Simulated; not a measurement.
**Levels of theory for the phonons of HgTe (Coloradoite, F-43m)**

Which level is worth its cost for the vibrations of HgTe (Coloradoite, F-43m)?

Method: DFT PBEsol, scalar-relativistic, plane waves, PAW; PAW set soft_1, in the first sound run; inputs show where later runs differ.

The database entry behind the starting cell differs from later determinations by our own check (about 0.5 % short), so it need not match the best structure at ambient conditions.

**1. The structure**

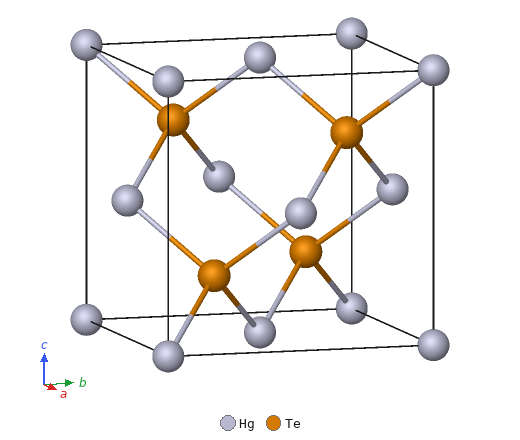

The starting structure, seen slightly off an axis (mercury light grey, tellurium orange). This picture shows the conventional cell, with its axes. Bonds to atoms that aren't drawn are left out. Some periodic images of atoms are drawn too.

Structure file:

```cif
data_structure
_symmetry_space_group_name_H-M 'F-43m'
_symmetry_Int_Tables_number 216
_cell_length_a 6.4290
_cell_length_b 6.4290
_cell_length_c 6.4290
_cell_angle_alpha 90.000
_cell_angle_beta 90.000
_cell_angle_gamma 90.000
_cell_volume 265.72
loop_
_atom_site_label
_atom_site_type_symbol
_atom_site_symmetry_multiplicity
_atom_site_Wyckoff_symbol
_atom_site_fract_x
_atom_site_fract_y
_atom_site_fract_z
_atom_site_occupancy
Hg1 Hg 4 a 0.00000 0.00000 0.00000 1
Te1 Te 4 d 0.25000 0.25000 0.75000 1
```

**2. Relaxation**

The cell and atoms are relaxed, since residual forces and stress would shift the frequencies.

File input.yaml:

```yaml
crystal:
  lattice:
    - [0.0, 3.2145, 3.2145]
    - [3.2145, 0.0, 3.2145]
    - [3.2145, 3.2145, 0.0]
  atoms:
    - { symbol: Hg, position: [0.0, 0.0, 0.0] }
    - { symbol: Te, position: [0.25, 0.25, 0.25] }
kpoints:
  mp_grid: { grid: [12, 12, 12] }
hamiltonian:
  xc: pbesol
  pseudopotentials: { kind: paw, paw: { folder: soft_1 }, xc_functional: pbe }
scf:
  occupations: { method: gaussian, width: 0.1 }
output:
  forces: true
  stress: true
  eigenvalues: true
  write_density: true
  write_potential: true
  elf: true
  volumetric_format: npy
relax:
  adjacent_minimum: "off"
  f_tol: 0.005
  max_steps: 80
  cell: { stress_tol: 0.05 }
```

Command:

```bash
dft run input.yaml --threads 4 --pin off --max-ram 16384MiB --backend cpu --events-out ev --progress --plain --runs-dir out
```

Numbers of over 12 decimals in the logs are rounded to 6 here.

What it wrote:

```text
Engine: dft, aarch64-unknown-linux-gnu
Pseudopotentials: kind: paw
Pseudopotential: Hg, paw, valence charge 20, recommended cutoff 420 eV (normal), soft_1/Hg.paw
Pseudopotential: Te, paw, valence charge 16, recommended cutoff 420 eV (normal), soft_1/Te.paw
Functional definition: PBEsol
  exchange = pbesol_x
  correlation = pbesol_c
Crystal: 2 atoms, lattice volume = 66.431 Å³
Basis set: ecut = 420 eV, 1291 PW (Γ), exchange–correlation on 64×64×64 points (8 copies of the dense FFT grid, shifted against one another)
Bands: 22, of which v1, the nominal top of the filled ones, is band 18 counted from 1 (17 counted from 0)
Symmetry: 24 space group operations
Space group: F-43m (ITA 216), of the structure as read, at distance tolerance 4.1e-5 Å
k-points: 72 of 1728 (time reversal used)
Non-local potential: Hg, projectors of the file, l = 0: 3, l = 1: 2, l = 2: 2, l = 3: 1
Non-local potential: Te, projectors of the file, l = 0: 2, l = 1: 2, l = 2: 2, l = 3: 1
PAW form: soft (Blöchl's): semilocal exchange-correlation on the pseudo side does not see the compensation charge
PAW frozen core: Hg, regenerated for the run's functional, and the local potential with it (the file was generated under x = pbe(κ = 0.804, μ = 0.219515), c = pbe(β = 0.066725))
PAW frozen core: Te, regenerated for the run's functional, and the local potential with it (the file was generated under x = pbe(κ = 0.804, μ = 0.219515), c = pbe(β = 0.066725))
PAW one-centre angular grid: Hg, 590 points (default); XC on 64 Gauss nodes
PAW one-centre angular grid: Te, 590 points (default); XC on 64 Gauss nodes
Initial density: superposition of atomic densities (chi_scale 0.1, normalization cell, long waves kept (reshape's long-wave potential 0.00 eV rms))
Initial wavefunctions: pseudopotential atomic-orbital guess
Functional: x = pbesol(κ = 0.804, μ = 0.123457), c = pbesol(β = 0.046)
SCF iter   1: F=—  HF=-20571.967601 eV  |F-HF|=—  |Δ(HF+E_count)|=         —  Δρ=2.19e-2  dr2=4.30e-1  ethr=3.10e-3  ⟨swp⟩=6.8  Hψ=7875  notcnv=0
preconditioner: auto → none  [insulator: Δε(μ)=0.454 eV  Ē_g=10.296 eV  σ=0.100 eV  W_gap=0.80  n_scr=14 (ndim 8)  ℏωp=19.3 eV  f_vac=0.165  D(μ)=0.03/eV (n_scr^D=0)  ε∞_Penn≈4.5]
SCF iter   2: F=—  HF=-20571.865747 eV  |F-HF|=—  |Δ(HF+E_count)|=   1.02e-1  Δρ=1.05e-2  dr2=5.23e-2  ethr=1.19e-3  ⟨swp⟩=3.0  Hψ=3301  notcnv=0
SCF iter   3: F=—  HF=-20571.849902 eV  |F-HF|=—  |Δ(HF+E_count)|=   1.58e-2  Δρ=4.47e-3  dr2=9.74e-3  ethr=1.45e-4  ⟨swp⟩=2.0  Hψ=3026  notcnv=0
SCF iter   4: F=—  HF=-20571.848980 eV  |F-HF|=—  |Δ(HF+E_count)|=   9.21e-4  Δρ=1.88e-3  dr2=1.87e-3  ethr=2.71e-5  ⟨swp⟩=1.0  Hψ=1592  notcnv=0
SCF iter   5: F=—  HF=-20571.848726 eV  |F-HF|=—  |Δ(HF+E_count)|=   2.54e-4  Δρ=3.84e-4  dr2=6.25e-5  ethr=5.20e-6  ⟨swp⟩=2.7  Hψ=2236  notcnv=0
SCF iter   6: F=—  HF=-20571.848723 eV  |F-HF|=—  |Δ(HF+E_count)|=   3.05e-6  Δρ=9.29e-5  dr2=5.95e-6  ethr=1.74e-7  ⟨swp⟩=2.2  Hψ=1915  notcnv=0
SCF iter   7: F=-20571.848721 eV  HF=-20571.848722 eV  |F-HF|=3.24e-8  |Δ(HF+E_count)|=   1.88e-6  Δρ=8.32e-6  dr2=6.97e-8  ethr=2.78e-10  ⟨swp⟩=9.6  Hψ=12826  notcnv=0
SCF 1 converged in 7 iterations: F = -20571.848721 eV  dr2 = 6.97e-8
  greatest PAW one-centre occupation: 1.000 electrons in one spin orbital (limit 2), on the Hg atom at site 0 (counted from 0), in its partial waves of l = 0
relax step   1: F+E_penalty+E_count = -20571.84872150 eV  Δ(F+E_penalty+E_count) = +0.000e0 eV  max|allowed force component| = 1.665e-16 eV/Å  Δτ_max = 0.0000 Å  P = +1.731 GPa  Ω = 66.431 Å³  (7 SCF iters, dr2 threshold 1.00e-7 eV, accepted)
Crystal: 2 atoms, lattice volume = 70.564 Å³
Basis set: ecut = 420 eV, 1411 PW (Γ), exchange–correlation on 64×64×64 points (8 copies of the dense FFT grid, shifted against one another)
Initial density: handed on by an earlier stage of this run
Initial wavefunctions: those handed on with the density
iter 1 solved again at ethr=1.10e-5 eV; its pass at ethr=3.10e-3 eV (dr2=3.96e-3 eV) is discarded
SCF iter   1: F=—  HF=-20571.857518 eV  |F-HF|=—  |Δ(HF+E_count)|=         —  Δρ=2.06e-3  dr2=4.22e-3  ethr=1.10e-5  ⟨swp⟩=2.0  Hψ=10063  notcnv=0
preconditioner: auto → none  [insulator: Δε(μ)=0.363 eV  Ē_g=10.372 eV  σ=0.100 eV  W_gap=0.83  n_scr=14 (ndim 8)  ℏωp=18.8 eV  f_vac=0.188  D(μ)=0.03/eV (n_scr^D=0)  ε∞_Penn≈4.3]
SCF iter   2: F=—  HF=-20571.856596 eV  |F-HF|=—  |Δ(HF+E_count)|=   9.22e-4  Δρ=9.35e-4  dr2=6.52e-4  ethr=1.10e-5  ⟨swp⟩=2.0  Hψ=2177  notcnv=0
SCF iter   3: F=—  HF=-20571.856416 eV  |F-HF|=—  |Δ(HF+E_count)|=   1.80e-4  Δρ=3.56e-4  dr2=5.40e-5  ethr=1.81e-6  ⟨swp⟩=2.0  Hψ=2161  notcnv=0
SCF iter   4: F=—  HF=-20571.856437 eV  |F-HF|=—  |Δ(HF+E_count)|=   2.11e-5  Δρ=4.00e-5  dr2=7.31e-7  ethr=1.50e-7  ⟨swp⟩=2.0  Hψ=2201  notcnv=0
SCF iter   5: F=-20571.856438 eV  HF=-20571.856438 eV  |F-HF|=1.16e-7  |Δ(HF+E_count)|=   7.20e-7  Δρ=1.14e-5  dr2=1.29e-7  ethr=5.56e-10  ⟨swp⟩=12.8  Hψ=12592  notcnv=0
SCF 2 converged in 5 iterations: F = -20571.856438 eV  dr2 = 1.29e-7
relax step   2: F+E_penalty+E_count = -20571.85643777 eV  Δ(F+E_penalty+E_count) = -7.716e-3 eV  max|allowed force component| = 5.826e-17 eV/Å  Δτ_max = 0.0000 Å  P = -0.907 GPa  Ω = 70.564 Å³  energy of the carried Pulay correction = -8.083e-4 eV  (5 SCF iters, dr2 threshold 2.00e-7 eV, accepted)
Crystal: 2 atoms, lattice volume = 69.087 Å³
Basis set: ecut = 420 eV, 1363 PW (Γ), exchange–correlation on 64×64×64 points (8 copies of the dense FFT grid, shifted against one another)
iter 1 solved again at ethr=1.66e-6 eV; its pass at ethr=3.10e-3 eV (dr2=5.96e-4 eV) is discarded
SCF iter   1: F=—  HF=-20571.861446 eV  |F-HF|=—  |Δ(HF+E_count)|=         —  Δρ=6.91e-4  dr2=4.60e-4  ethr=1.66e-6  ⟨swp⟩=2.8  Hψ=9912  notcnv=0
preconditioner: auto → none  [insulator: Δε(μ)=0.387 eV  Ē_g=10.422 eV  σ=0.100 eV  W_gap=0.82  n_scr=14 (ndim 8)  ℏωp=19.0 eV  f_vac=0.183  D(μ)=0.03/eV (n_scr^D=0)  ε∞_Penn≈4.3]
SCF iter   2: F=—  HF=-20571.861344 eV  |F-HF|=—  |Δ(HF+E_count)|=   1.02e-4  Δρ=3.08e-4  dr2=6.81e-5  ethr=1.28e-6  ⟨swp⟩=2.0  Hψ=2174  notcnv=0
SCF iter   3: F=—  HF=-20571.861324 eV  |F-HF|=—  |Δ(HF+E_count)|=   1.98e-5  Δρ=1.19e-4  dr2=5.85e-6  ethr=1.89e-7  ⟨swp⟩=2.0  Hψ=2179  notcnv=0
SCF iter   4: F=-20571.861326 eV  HF=-20571.861326 eV  |F-HF|=4.26e-8  |Δ(HF+E_count)|=   1.79e-6  Δρ=1.47e-5  dr2=9.72e-8  ethr=5.56e-10  ⟨swp⟩=10.0  Hψ=12543  notcnv=0
SCF 3 converged in 4 iterations: F = -20571.861326 eV  dr2 = 9.72e-8
relax step   3: F+E_penalty+E_count = -20571.86132599 eV  Δ(F+E_penalty+E_count) = -4.888e-3 eV  max|allowed force component| = 7.286e-17 eV/Å  Δτ_max = 0.0000 Å  P = -0.074 GPa  Ω = 69.087 Å³  energy of the carried Pulay correction = -5.287e-4 eV  (4 SCF iters, dr2 threshold 2.00e-7 eV, accepted)
[...]
relax step   4: F+E_penalty+E_count = -20571.86137960 eV  Δ(F+E_penalty+E_count) = -5.361e-5 eV  max|allowed force component| = 4.395e-17 eV/Å  Δτ_max = 0.0000 Å  P = +0.004 GPa  Ω = 68.958 Å³  energy of the carried Pulay correction = -5.037e-4 eV  (4 SCF iters, dr2 threshold 1.38e-8 eV, accepted)
Initial wavefunctions: pseudopotential atomic-orbital guess (no wavefunctions were taken with the density)
iter 1 solved again at ethr=2.83e-7 eV; its pass at ethr=3.10e-3 eV (dr2=1.02e-4 eV) is discarded
SCF iter   1: F=—  HF=-20571.861154 eV  |F-HF|=—  |Δ(HF+E_count)|=         —  Δρ=2.41e-4  dr2=1.32e-6  ethr=2.83e-7  ⟨swp⟩=3.8  Hψ=12157  notcnv=0
preconditioner: auto → none  [insulator: Δε(μ)=0.388 eV  Ē_g=10.443 eV  σ=0.100 eV  W_gap=0.82  n_scr=14 (ndim 8)  ℏωp=19.0 eV  f_vac=0.183  D(μ)=0.03/eV (n_scr^D=0)  ε∞_Penn≈4.3]
SCF iter   2: F=—  HF=-20571.861693 eV  |F-HF|=—  |Δ(HF+E_count)|=   5.39e-4  Δρ=1.20e-4  dr2=2.92e-7  ethr=3.67e-9  ⟨swp⟩=2.0  Hψ=2234  notcnv=0
SCF iter   3: F=—  HF=-20571.861859 eV  |F-HF|=—  |Δ(HF+E_count)|=   1.66e-4  Δρ=2.16e-5  dr2=6.13e-8  ethr=8.10e-10  ⟨swp⟩=2.1  Hψ=2408  notcnv=0
SCF iter   4: F=—  HF=-20571.861864 eV  |F-HF|=—  |Δ(HF+E_count)|=   4.58e-6  Δρ=6.28e-6  dr2=5.12e-9  ethr=1.70e-10  ⟨swp⟩=2.4  Hψ=2596  notcnv=0
SCF iter   5: F=—  HF=-20571.861864 eV  |F-HF|=—  |Δ(HF+E_count)|=   3.63e-7  Δρ=1.52e-6  dr2=3.10e-10  ethr=1.42e-11  ⟨swp⟩=2.0  Hψ=2290  notcnv=0
SCF iter   6: F=-20571.861864 eV  HF=-20571.861864 eV  |F-HF|=3.93e-10  |Δ(HF+E_count)|=   2.45e-8  Δρ=2.34e-7  dr2=1.88e-11  ethr=1.00e-12  ⟨swp⟩=6.0  Hψ=9014  notcnv=0
SCF 5 converged in 6 iterations: F = -20571.861864 eV  dr2 = 1.88e-11
relax step   5: F+E_penalty+E_count = -20571.86186420 eV  Δ(F+E_penalty+E_count) = -4.846e-4 eV  max|allowed force component| = 7.633e-17 eV/Å  Δτ_max = 0.0000 Å  P = +0.000 GPa  Ω = 68.958 Å³  stress off target by 2.15e-4 GPa  SCF on the basis re-selected at this cell (its energy is not comparable with the rows above)  (6 SCF iters)
basis re-selected at this cell: Δ(F+E_penalty+E_count) = -4.846e-4 eV, ΔP = -0.003 GPa vs the last step (what re-selecting the basis moved, of the pressure what is left beyond the Pulay correction that the steps carried, after the strain that the cell walked since its last selection, with what the two solves' SCF thresholds leave and, on support functions, any second-order correction that the steps lacked; it is no m [...]
SCF converged after 6 iterations
Free energy (F): -20571.861864 eV
Harris-Foulkes:  -20571.861864 eV  (|F-HF|=3.93e-10)
Internal energy: -20571.861708 eV  (E = F + TS)
E sigma→0 (E₀):  -20571.861786 eV
Entropy (-TS):   -0.000156 eV (-0.078 meV/atom)
Fermi energy:    8.303883 eV
--- Per-component energies (eV) ---
  E_band       = -785.842855
  E_kinetic    = 747.311240
  E_local      = -5203.369563  (includes V_loc(G=0)·N_el)
  E_nonlocal   = 154.635955
  E_hartree    = 2359.764370
  E_xc         = -329.819417
  E_vxc        = -350.115850  (∫ρ·V_xc dr)
  E_paw        = -14406.794105  (= ΣΔE_a)
  E_vpaw       = -853.834064  (= ΣTr[D̂ρ^β])
  E_aug_tail   = 0.000495  (compensation charges beyond the density's cutoff)
  E_ewald      = -3894.294202
  E_core_change = 0.703521  (= ΣΔE_core)
  E_smearing   = -0.000156  (= −TS)
  E_closure    = -0.000000  (closes the sum)
  Σ components = -20571.861864   (vs F -20571.861864, Δ=0.00e0)
--- Forces (eV/Å), atoms counted from 1 ---
  atom   1  Hg     0.00000000    -0.00000000    -0.00000000
  atom   2  Te    -0.00000000     0.00000000     0.00000000
  max |Σ_I F_I| component: 5.09e-17 eV/Å
--- Stress (GPa, compression-positive) ---
        0.000215      -0.000000      -0.000000
        0.000000       0.000215       0.000000
        0.000000       0.000000       0.000215
  P = ⅓ Tr σ = 0.0002 GPa (0.002 kbar)
--- Band table (eV; the first three rows and the last of 72) ---
  k-point 0: bands = [... 14 lower, 1.5342, 7.3836, 8.2398, 8.2398, 8.2398, 12.4786, 12.4786, 12.4786]
  k-point 1: bands = [... 14 lower, 1.5331, 6.8067, 8.1609, 8.1609, 8.6274, 12.3643, 12.5863, 12.5863]
  k-point 2: bands = [... 14 lower, 1.5315, 5.8662, 7.9611, 7.9611, 8.9765, 12.4614, 12.8434, 12.8434]
  k-point 71: bands = [... 14 lower, 2.1156, 2.8131, 5.6583, 5.7579, 11.2826, 12.8046, 13.4497, 14.3511]
--- Relaxed structure (4 steps of the walk, 4 accepted, 1 SCFs on fresh bases) ---
  F+E_penalty+E_count = -20571.86186420 eV   max|allowed force component| = 7.633e-17 eV/Å   (the final SCF, on the basis selected at the relaxed cell)
  cell:  # Å, volume = 68.9578 Å³
    - [0, 3.254751, 3.254751]
    - [3.254751, 0, 3.254751]
    - [3.254751, 3.254751, 0]
  atoms:
    - { symbol: Hg, position: [0, 0, 0] }
    - { symbol: Te, position: [0.25, 0.25, 0.25] }
```

Elapsed: 16 s, on 4 threads of Arm Neoverse V1, shared host; peak memory 0.47 GiB.

The steps of the relaxation:

| step | energy less that of the first step (eV) | largest force component (eV/Å) | pressure (GPa) | volume (Å³) |
| --- | --- | --- | --- | --- |
| 1 | 0.0000 | 0.0000 | 1.73 | 66.43 |
| 2 | -0.0077 | 0.0000 | -0.91 | 70.56 |
| 3 | -0.0126 | 0.0000 | -0.07 | 69.09 |
| 4 | -0.0127 | 0.0000 | 0.00 | 68.96 |
| 5* | -0.0131 | 0.0000 | 0.00 | 68.96 |

Relaxation steps marked * repeat the geometry before them on a plane-wave basis chosen anew for their cell, so energy and pressure can jump there.

The run keeps the 24 symmetry operations that it works with, so distortions that break them were not tested.

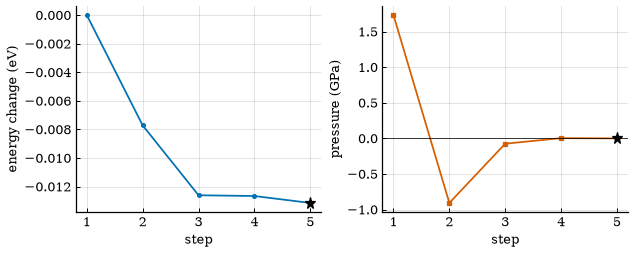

Energy and pressure along the relaxation. Stars mark steps on a basis chosen anew.

| conventional cell, symmetrised | before | after | change |
| --- | --- | --- | --- |
| a (Å) | 6.429 | 6.510 | +1.3 % |
| b (Å) | 6.429 | 6.510 | +1.3 % |
| c (Å) | 6.429 | 6.510 | +1.3 % |
| volume (Å³/atom) | 33.22 | 34.48 | +3.8 % |

The relaxed structure:

```xyz
2
Lattice="0.0000 3.2548 3.2548 3.2548 0.0000 3.2548 3.2548 3.2548 0.0000" Properties=species:S:1:pos:R:3 pbc="T T T"
Hg    0.0000    0.0000    0.0000
Te    1.6274    1.6274    1.6274
```

This step gave:

| Quantity | Value |
| --- | --- |
| pressure | 2.15e-4 GPa |
| volume per atom | 34.48 Å³ |
| gap on the k-mesh | 0 eV |

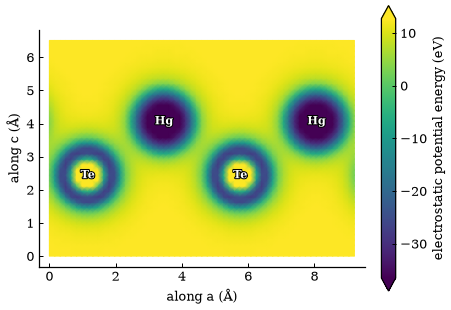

Electrostatic potential energy in the ac plane of a cell with a along [110], b along [-110] and c along [001] of the cube at fractional y = 0.000, with atoms of Hg and Te within 0.2 Å of it. With pseudopotentials it is smooth inside the atoms' cores, unlike the true potential. The map starts off the cell's origin, so that atoms lie inside it.

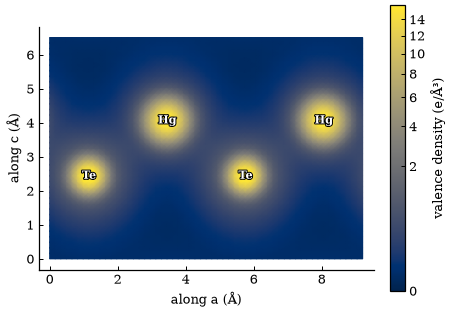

Valence density in the ac plane of a cell with a along [110], b along [-110] and c along [001] of the cube at fractional y = 0.000, with atoms of Hg and Te within 0.2 Å of it. It is the smooth field of the valence electrons, not physical close to the nuclei. The map starts off the cell's origin, so that atoms lie inside it. The colour scale is stretched toward low values.

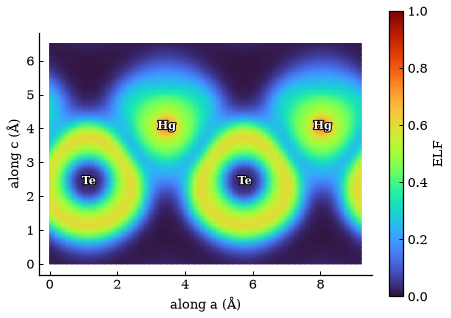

ELF in the ac plane of a cell with a along [110], b along [-110] and c along [001] of the cube at fractional y = 0.000, with atoms of Hg and Te within 0.2 Å of it. It is the smooth field of the valence electrons, not physical close to the nuclei. The map starts off the cell's origin, so that atoms lie inside it.

In this step the volume went from 33.22 to 34.48 Å³/atom.

**3. Relaxing to small forces for the phonons**

Phonons need a cell at rest on their own settings, so the relaxation is repeated with tight tolerances on forces and stress, using the mesh and the filling of the phonon run that follows.

input.yaml, the sections that differ from step 2:

```yaml
crystal:
  lattice:
    - [0.0, 3.2547511903, 3.2547511903]
    - [3.2547511903, 0.0, 3.2547511903]
    - [3.2547511903, 3.2547511903, 0.0]
  atoms:
    - { symbol: Hg, position: [0.0, 0.0, 0.0] }
    - { symbol: Te, position: [0.25, 0.25, 0.25] }
scf:
  occupations: { method: methfessel_paxton, width: 0.2 }
output:
  forces: true
  stress: true
  eigenvalues: true
relax:
  adjacent_minimum: "off"
  f_tol: 0.001
  max_steps: 60
  cell: { stress_tol: 0.01 }
# kpoints, hamiltonian: as in step 2
```

What it wrote:

```text
[...]
Crystal: 2 atoms, lattice volume = 68.958 Å³
Basis set: ecut = 420 eV, 1363 PW (Γ), exchange–correlation on 64×64×64 points (8 copies of the dense FFT grid, shifted against one another)
Bands: 22, of which v1, the nominal top of the filled ones, is band 18 counted from 1 (17 counted from 0)
Symmetry: 24 space group operations
[...]
k-points: 72 of 1728 (time reversal used)
[...]
k-point 71: bands = [... 14 lower, 2.1156, 2.8131, 5.6583, 5.7579, 11.2826, 12.8046, 13.4497, 14.3511]
--- Relaxed structure (1 steps of the walk, 1 accepted, 1 SCFs on fresh bases) ---
[...]
cell:  # Å, volume = 68.9578 Å³
    - [0.0, 3.2547511903, 3.2547511903]
    - [3.2547511903, 0.0, 3.2547511903]
    - [3.2547511903, 3.2547511903, 0.0]
  atoms:
    - { symbol: Hg, position: [0.0, 0.0, 0.0] }
    - { symbol: Te, position: [0.250000, 0.250000, 0.250000] }
[key lines of the parts left out:]
SCF converged after 7 iterations
Free energy (F): -20571.861541 eV
Fermi energy:    8.285799 eV
P = ⅓ Tr σ = -0.0021 GPa (-0.021 kbar)
```

Run time: 7.7 s. Hardware: 4 threads; peak memory 0.46 GiB.

Little changed from the start: no atom moved by 0.005 Å and no cell edge by 0.1 %.

This step gave:

| Property | Result |
| --- | --- |
| pressure | -0.002118 GPa |

The forces vanish by symmetry and the pressure is -0.002 GPa, within the tolerances set. The cell now holds 34.48 Å³/atom.

[end of part 1 of 3]

[Logs are printed without paths, hosts, clocks, repeated set-up lines and the standing remarks that a program may print on its own settings, such as how far it seeks lower states.]

[Hosts, paths, dates, database ids (printed as entryN), source tags and the programs' standing remarks are cut or masked in the printed files.]
